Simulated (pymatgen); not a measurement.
# InAgP₂S₆: X-ray and neutron lines compared

InAgP₂S₆ in the trigonal space group P3̄1c; a = 6.182 Å and c = 12.957 Å. The two patterns below are simulations from the same structure, for Mo Kα₁ radiation (0.7093 Å) and neutrons of 1.225 Å (without magnetic scattering). The axis d doesn’t depend on the wavelength, so lines of the same planes stand at the same place.

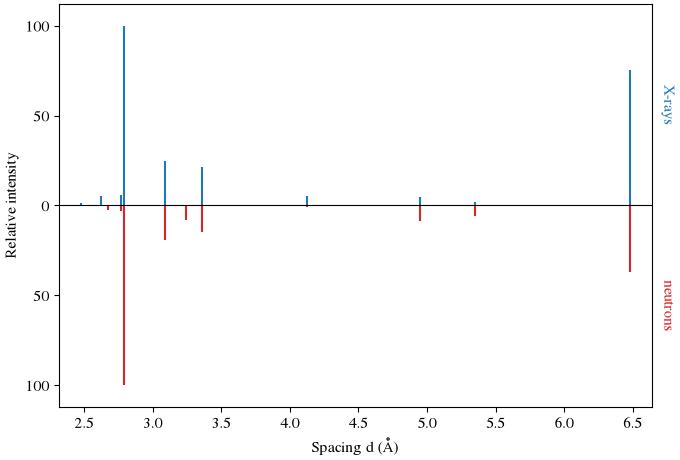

(21̄2), at d = 2.790 Å, is the strongest line with both in the range shown. (002) goes from 75 % with X-rays to 37 % with neutrons. X-rays scatter from electrons, so In with 49 of them outweighs P with 15, and the atoms' scattering falls off towards small d. Neutrons scatter from nuclei, without such a fall-off, and with scattering lengths that have nothing to do with the number of electrons: 4.1 fm for In, 5.9 fm for Ag, 2.8 fm for S and 5.1 fm for P. The X-ray pattern was computed with B factors of 0.2 to 0.5 Å², the neutron pattern with the atoms at rest. Both patterns are scaled to their strongest line in the range shown; lines under about 0.5 % are missing.

Wall times of the underlying runs (pymatgen, InAgP2S6), all on 1 thread of Arm Neoverse N1, shared host:

| run | wall time |
| --- | --- |
| X-ray powder pattern | 2 s |
| neutron powder pattern | 2 s |
